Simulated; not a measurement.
Run report: NaF, field-gradient calculation

- system: NaF (Fm-3m, 2 atoms in the cell)
- method: DFT, PBE, plane waves, PAW, no spin polarisation

The structure derives from an entry of the Crystallography Open Database.

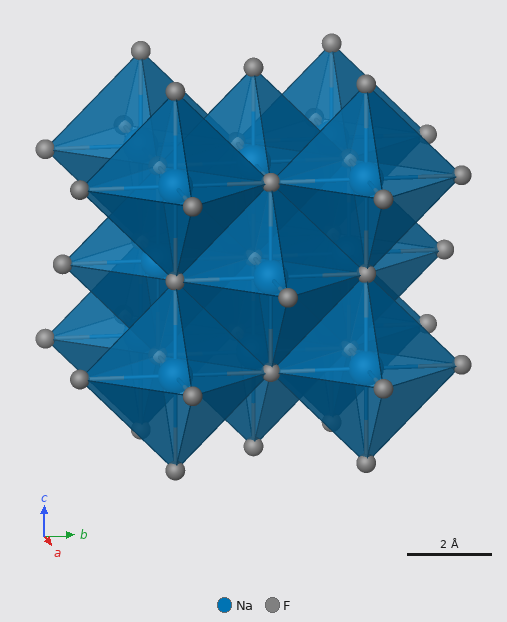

Fig. 1: The structure (polyhedral view of the cell 4 times as large as that of the calculation, set on its symmetry axes, seen slightly off an axis; polyhedra are completed across the faces of the cell).

### The input
```yaml
crystal:
  lattice:
    - [0.0, 2.32, 2.32]
    - [2.32, 0.0, 2.32]
    - [2.32, 2.32, 0.0]
  atoms:
    - { symbol: Na, position: [0.0, 0.0, 0.0] }
    - { symbol: F, position: [0.5, 0.5, 0.5] }
kpoints:
  mp_grid: { grid: [8, 8, 8] }
scf:
  occupations: { method: cold, width: 0.005 }
  mixing: { preconditioner: kerker_dos }
hamiltonian:
  xc: pbe
  pseudopotentials: { kind: paw }
output:
  forces: true
  stress: true
  populations: true
  efg: { quadrupole_moments_barn: { Na: 0.104 }, contact_densities: true }
  write_density: true
  write_potential: true
  elf: true
  volumetric_format: npy
```

Machine: 1 thread of Arm Neoverse N1, 54 GiB of memory available, shared host.

Run as:
```bash
dft run input.yaml --threads 1 --pin off --max-ram 3072MiB --backend cpu --events-out ev --progress --plain --runs-dir out
```

### Output
```
Engine: dft, aarch64-unknown-linux-gnu
Pseudopotentials: kind: paw
Pseudopotential: Na, paw, valence charge 9, recommended cutoff 420 eV (normal), Na.paw
Pseudopotential: F, paw, valence charge 7, recommended cutoff 420 eV (normal), F.paw
Functional definition: PBE
  parameter kappa = 0.804
  parameter beta = 0.06672455060314922
  exchange = pbe_x(kappa = kappa, mu = beta*pi^2/3)
  correlation = pbe_c(beta = beta)
Crystal: 2 atoms, lattice volume = 24.974 Å³
Basis set: ecut = 420 eV, 531 PW (Γ), exchange–correlation on 48×48×48 points (8 copies of the dense FFT grid, shifted against one another)
Bands: 12, of which v1, the nominal top of the filled ones, is band 8 counted from 1 (7 counted from 0)
Symmetry: 48 space group operations
Space group: Fm-3m (ITA 225), of the structure as read, at distance tolerance 2.9e-5 Å
k-points: 29 of 512
Non-local potential: Na, projectors of the file, l = 0: 3, l = 1: 2, l = 2: 1
Non-local potential: F, projectors of the file, l = 0: 2, l = 1: 2, l = 2: 1
PAW form: soft (Blöchl's): semilocal exchange-correlation on the pseudo side does not see the compensation charge
PAW one-centre angular grid: Na, 110 points (default); XC on 64 Gauss nodes
PAW one-centre angular grid: F, 110 points (default); XC on 64 Gauss nodes
Initial density: superposition of atomic densities (neutral atoms: chi_scale 0, normalization atom), corrected by the library's trained network
Initial wavefunctions: pseudopotential atomic-orbital guess
Functional: x = pbe(κ = 0.804, μ = 0.2195149727645171), c = pbe(β = 0.06672455060314922)
SCF iter   1: F=—  HF=-2297.425544 eV  |F-HF|=—  |Δ(HF+E_count)|=         —  Δρ=7.40e-4  dr2=8.95e-5  ethr=1.77e-3  ⟨swp⟩=5.9  Hψ=1989  notcnv=0
SCF iter   2: F=—  HF=-2297.425203 eV  |F-HF|=—  |Δ(HF+E_count)|=   3.41e-4  S|Δr|=    0.00e0  Δρ=1.00e-3  dr2=1.39e-4  ethr=5.59e-7  ⟨swp⟩=2.5  Hψ=970  notcnv=0
SCF iter   3: F=—  HF=-2297.425178 eV  |F-HF|=—  |Δ(HF+E_count)|=   2.49e-5  S|Δr|=    0.00e0  Δρ=3.27e-4  dr2=1.21e-5  ethr=5.59e-7  ⟨swp⟩=2.0  Hψ=525  notcnv=0
SCF iter   4: F=—  HF=-2297.425194 eV  |F-HF|=—  |Δ(HF+E_count)|=   1.53e-5  S|Δr|=    0.00e0  Δρ=4.19e-5  dr2=1.41e-7  ethr=7.58e-8  ⟨swp⟩=2.7  Hψ=646  notcnv=0
SCF iter   5: F=—  HF=-2297.425195 eV  |F-HF|=—  |Δ(HF+E_count)|=   1.39e-6  S|Δr|=    0.00e0  Δρ=4.15e-5  dr2=2.89e-7  ethr=6.25e-10  ⟨swp⟩=8.4  Hψ=2263  notcnv=0
SCF iter   6: F=-2297.425195 eV  HF=-2297.425195 eV  |F-HF|=2.96e-8  |Δ(HF+E_count)|=   7.83e-8  S|Δr|=    0.00e0  Δρ=1.38e-5  dr2=3.26e-8  ethr=6.25e-10  ⟨swp⟩=4.9  Hψ=1750  notcnv=0
SCF 1 converged in 6 iterations: F = -2297.425195 eV  dr2 = 3.26e-8
  greatest PAW one-centre occupation: 0.999 electrons in one spin orbital (limit 2), on the Na atom at site 0 (counted from 0), in its partial waves of l = 0
SCF converged after 6 iterations
Stability not checked: this state was not tested for a lower state beside it, because cold or Methfessel-Paxton smearing, or corrected tetrahedra, fill the levels in a way that the test cannot read (fill_not_monotonic; see scf.lower_state_search)
Free energy (F): -2297.425195 eV
Harris-Foulkes:  -2297.425195 eV  (|F-HF|=2.96e-8)
Internal energy: -2297.425195 eV  (E = F + TS)
E sigma→0 (E₀):  -2297.425195 eV
Fermi energy:    4.141728 eV
Step filling:    the computed levels leave a gap of 6.2949 eV = 1259.0 smearing widths at the electron count; against every level under it full and every level over it empty, smearing changes F+E_penalty+E_count by +0.00e0 meV and its σ→0 estimate by +0.00e0 meV
--- Per-component energies (eV) ---
  E_band       = -233.989557
  E_kinetic    = 329.230052
  E_local      = -1695.165240  (includes V_loc(G=0)·N_el)
  E_nonlocal   = 188.693704
  E_hartree    = 601.562862
  E_xc         = -120.200457
  E_vxc        = -154.184329  (∫ρ·V_xc dr)
  E_paw        = -463.637227  (= ΣΔE_a)
  E_vpaw       = -105.685656  (= ΣTr[D̂ρ^β])
  E_aug_tail   = 0.002013  (compensation charges beyond the density's cutoff)
  E_ewald      = -1137.910901
  E_smearing   = -0.000000  (= −TS)
  E_closure    = -0.000000  (closes the sum)
  Σ components = -2297.425195   (vs F -2297.425195, Δ=0.00e0)
--- Forces (eV/Å), atoms counted from 1 ---
  atom   1  Na    -0.00000000     0.00000000     0.00000000
  atom   2  F      0.00000000     0.00000000    -0.00000000
  max |Σ_I F_I| component: 2.70e-29 eV/Å
--- Stress (GPa, compression-positive) ---
        1.921833       0.000000       0.000000
        0.000000       1.921833      -0.000000
       -0.000000       0.000000       1.921833
  P = ⅓ Tr σ = 1.9218 GPa (19.218 kbar)
--- PAW observables at the nuclei: V_zz in 10²¹ V/m², potentials from the cell's mean, atoms counted from 1 ---
  atom   1  Na V_zz =    -0.000000   η = 0.0000   by run symmetry: forbidden   C_q = -0.0000 MHz
            electrostatic potential = -976.677175 V   contact ρ = 5904.330661 e/Å³
  atom   2  F  V_zz =    +0.000000   η = 0.0000   by run symmetry: forbidden
            electrostatic potential = -735.376276 V   contact ρ = 3126.159881 e/Å³
--- Band table (eV; the first three rows and the last of 29) ---
  k-point 0: bands = ["-46.1004", "-18.1632", "-17.9650", "-17.9650", "-17.9650", "0.9907", "0.9907", "0.9907", "7.2856", "19.9515", "19.9515", "19.9515"]
  k-point 1: bands = ["-46.0985", "-18.3745", "-17.9667", "-17.9667", "-17.7351", "0.6991", "0.9536", "0.9536", "7.8290", "18.2204", "20.1870", "20.1870"]
  k-point 2: bands = ["-46.0939", "-18.6042", "-17.9710", "-17.9710", "-17.4603", "0.1045", "0.8647", "0.8647", "9.1430", "16.1290", "20.7038", "20.7038"]
  k-point 28: bands = ["-46.0835", "-18.4138", "-18.0596", "-18.0596", "-17.4933", "0.1252", "0.1252", "0.4255", "14.1919", "14.1919", "16.1699", "17.8235"]
--- Löwdin populations: 2 sites ---
  site symbol       q [e]
     0     Na      8.2051
     1      F      7.7500
  spilling = 0.002808 (of n_electrons = 16.000000)
```

### File populations.tsv
```
# site	symbol	l	j	q
# orbitals = lowdin
# n_electrons = 16.000000
# spilling = 0.002808
0	Na	0_2S	-	1.978808
0	Na	0_3S	-	0.230518
0	Na	1_2P	-	5.995767
1	F	0_2S	-	1.920268
1	F	1_2P	-	5.829717
```

### File rho_z.tsv
```
# z_ang	rho[e/angstrom^3]
# format = dft-planar-average/11
# lattice	0.000000000	2.320000000	2.320000000
# lattice	2.320000000	0.000000000	2.320000000
# lattice	2.320000000	2.320000000	0.000000000
# sites	2
# site	11	0.000000000	0.000000000	0.000000000
# site	9	2.320000000	2.320000000	2.320000000
0.000000	1.234940e0
0.136707	1.152318e0
0.273415	9.332691e-1
0.410122	6.535979e-1
0.546829	4.074936e-1
0.683537	2.633361e-1
0.820244	2.309075e-1
0.956951	2.834076e-1
1.093658	4.024097e-1
1.230366	5.755753e-1
1.367073	7.663391e-1
1.503780	9.157110e-1
1.640488	9.721142e-1
1.777195	9.157110e-1
1.913902	7.663391e-1
2.050610	5.755753e-1
2.187317	4.024097e-1
2.324024	2.834076e-1
2.460732	2.309075e-1
2.597439	2.633361e-1
2.734146	4.074936e-1
2.870854	6.535979e-1
3.007561	9.332691e-1
3.144268	1.152318e0
```

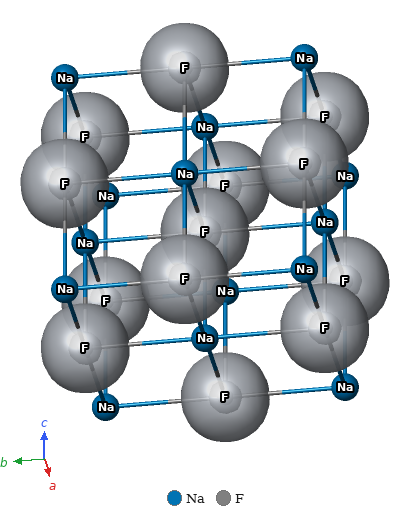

Fig. 2: Isosurface of the electron localisation function at 0.7 (grey), seen at an oblique angle. Only the valence region is drawn (cores and ρ < 0.01 e/Å³ removed). Sticks mark near contacts. The outline is the cell set on symmetry axes. Profiles from the grid: Na–F (2.32 Å): the ELF is about 0.05 at the midpoint (two separate closed shells). In a PAW calculation such maps are meaningful between the atoms, not at the nuclei.

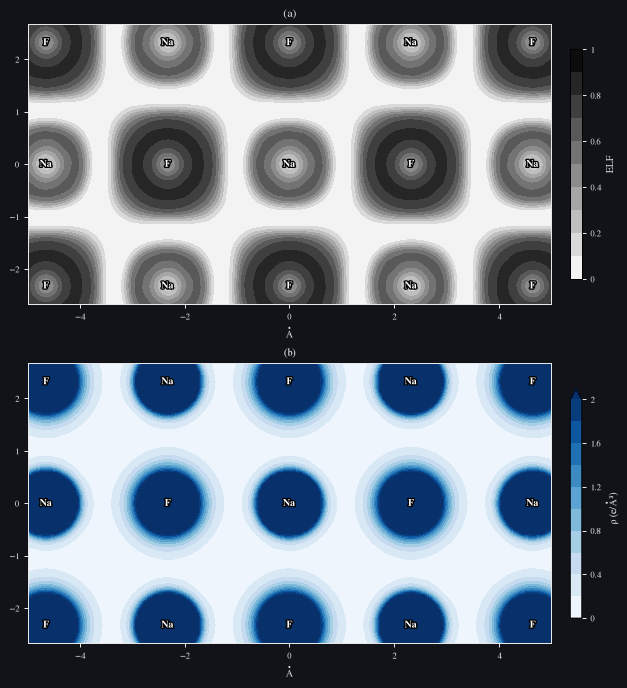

Fig. 3: (a) electron localisation function; (b) valence electron density on the (100) plane of the conventional cell. Na–F (2.32 Å): ρ at the midpoint is about 0.15 e/Å³; the ELF is about 0.05 at the midpoint, which marks two separate closed shells. Away from the nuclei the density in this plane falls to 0.03 e/Å³ at its lowest. The strong features right at Na lie inside the PAW spheres (semicore, d or f shells) and say nothing about bonding.

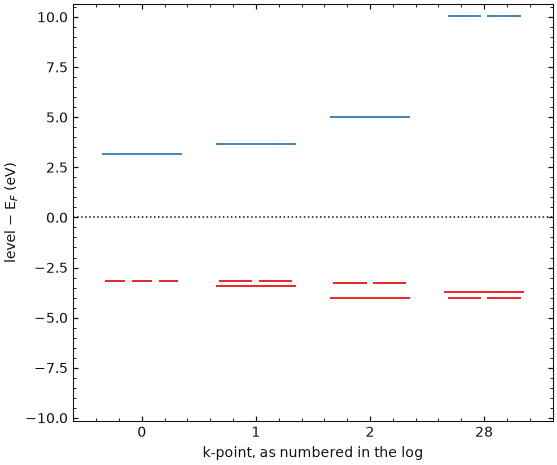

Fig. 4: Kohn–Sham levels near the Fermi level (dotted) at the few k-points that the log prints; levels within 0.02 eV of each other stand side by side. Among these points the highest filled and lowest empty levels are 6.29 eV apart, which is the gap on the mesh.

### Key numbers

- outcome: converged
- space group (tolerance 0.01 Å): Fm-3m (225)
- electrons treated: 16
- free energy: −2297.4252 eV
- Fermi energy: 4.142 eV
- gap on the k-point mesh: 6.29 eV
- pressure: 1.92 GPa
- field gradient V_zz (10²¹ V/m²): zero at all sites
- largest force (length of the vector): under 0.001 eV/Å
- wall time: 3.3 s
- peak memory: 0.29 GiB

### Remarks

Settings chosen away from the usual ones: scf.occupations.method = "cold", scf.occupations.width = 0.005, scf.mixing.preconditioner = "kerker_dos".
